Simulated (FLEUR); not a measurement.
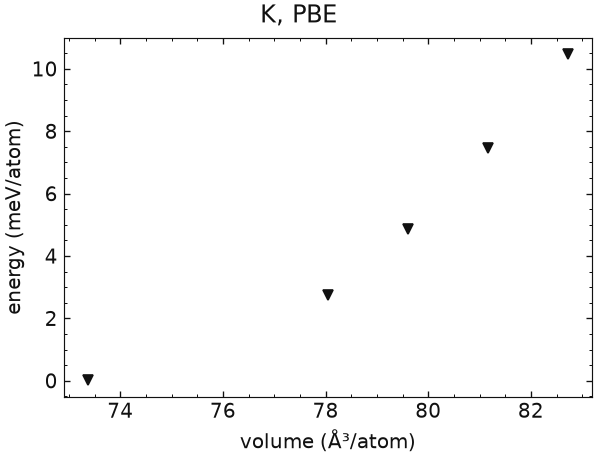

Plotted: energy against volume for K, space group Fm-3m (No. 225).

Cell as given: a = 4.797 Å, b = 4.797 Å, c = 4.797 Å, α = 60.00°, β = 60.00°, γ = 60.00°; 1 atom.

How it was computed, with FLEUR MaX-R8.1 (later development tree): all-electron LAPW DFT, no spin polarisation; energies at scaled volumes of the given cell, shape and fractions fixed, counted from the fit's minimum, third-order Birch-Murnaghan fit. Level: PBE.

```
         setting                         value
          k mesh                         7×7×7
     occupations                   Fermi–Dirac
  smearing width                       0.05 eV
      potentials                  all electron
program settings  basis FLAPW, kmax 4.1 1/bohr
```

The points at volume 74.92 Å³/atom and 76.48 Å³/atom are left out of the plot. What values does the calculation give there?

| volume (Å³/atom) | energy (meV/atom) |
| --- | --- |
| 74.92 | 0.26 |
| 76.48 | 1.19 |

Note: the fit and the printed pressures don't fully agree, or the minimum lies near the end of the range.
